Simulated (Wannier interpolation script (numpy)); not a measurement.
# TiOs: spin Hall effect against filling

TiOs (space group Pm3̄m, No. 221), with a = 3.080 Å. PBE with spin–orbit coupling in the unnamed code, Wannier interpolation from 5 × 5 × 5 to 80 × 80 × 80 k-points, with Fermi occupations at 300 K. Here σ^z_xy means spin along z carried along x by a field along y, in units of (ħ/e) S/cm; papers that use ħ/2e print twice the number. In this cubic crystal one number holds for every such set of perpendicular axes, up to the sign.

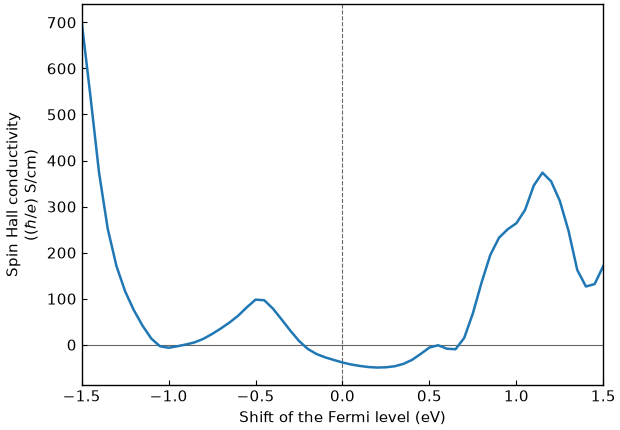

The spin Hall conductivity of the neutral crystal, at zero shift, is −38 (ħ/e) S/cm. A shift by up to 0.1 eV either way takes it anywhere between −46 and −27 (ħ/e) S/cm. The curve lies farthest from zero at −1.50 eV, the edge of the range, with 702 (ħ/e) S/cm. So close to a change of sign, neither the size nor the sign of that value is settled. Small kinks in the curve can come from the finite mesh. Shifting the Fermi level leaves the bands as they are, which real doping does only roughly. Impurity scattering (skew scattering, side jump) isn't included.

Values given without a source come from calculations.

The run (Wannier interpolation script, sums over meshes up to 80×80×80, PBE, spin-orbit, TiOs, 2 atoms, k-mesh 5×5×5, cutoff 420 eV) took 42 s on 4 threads of Intel Xeon 6975P-C (Granite Rapids), shared host. The earlier runs whose files it reads are not counted.
